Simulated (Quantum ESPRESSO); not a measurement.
# Monolayer 1T-CdCl₂: bands and energy distribution curves

A single sheet of 1T-CdCl₂, cut from the crystal (space group R3̄m), with relaxed atoms (a = 3.850 Å in the plane). On the left, the states along lines of the zone; on the right, cuts at fixed wave vector, each scaled to its own maximum. Taken from a PBEsol calculation by Quantum ESPRESSO (a plane-wave cutoff of 544 eV and 12 × 12 × 1 k-points). Zero is the highest filled state on the path.

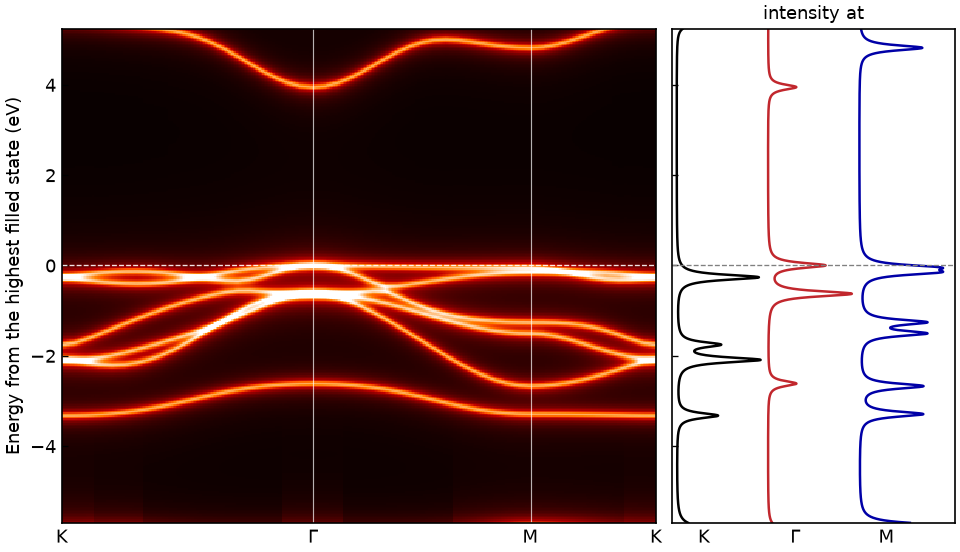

The gap on the path is 3.95 eV and direct, at Γ. The curve at K has its uppermost filled peaks at −0.26 and −1.75 eV.

For this picture levels are drawn 140 meV wide (full width at half height), and joined by number between the computed points, so a crossing can look like a narrow gap; bright means much weight. Kohn–Sham levels stand in for the energies that photoemission would measure, and matrix elements, which fade or hide some bands in a real spectrum, are left out. Photoemission itself sees only the part below zero. Gaps from this functional are too small as a rule. Spin–orbit coupling is left out.

Measured cost of this study's runs, whether or not they are used above (Quantum ESPRESSO's pw.x, PBEsol, CdCl2, 3 atoms, cutoff 544.2 eV), all on 4 MPI ranks of Intel Xeon at 2.70GHz, shared host:

| run | k-mesh | wall time |
| --- | --- | --- |
| SCF | 12×12×1 | 43 s |
| bands at fixed density | – | 33 s |

Each time is that of one step. Some steps read the files of earlier runs, which need not all be listed here.

[This study's Quantum ESPRESSO runs used version 7.5.]
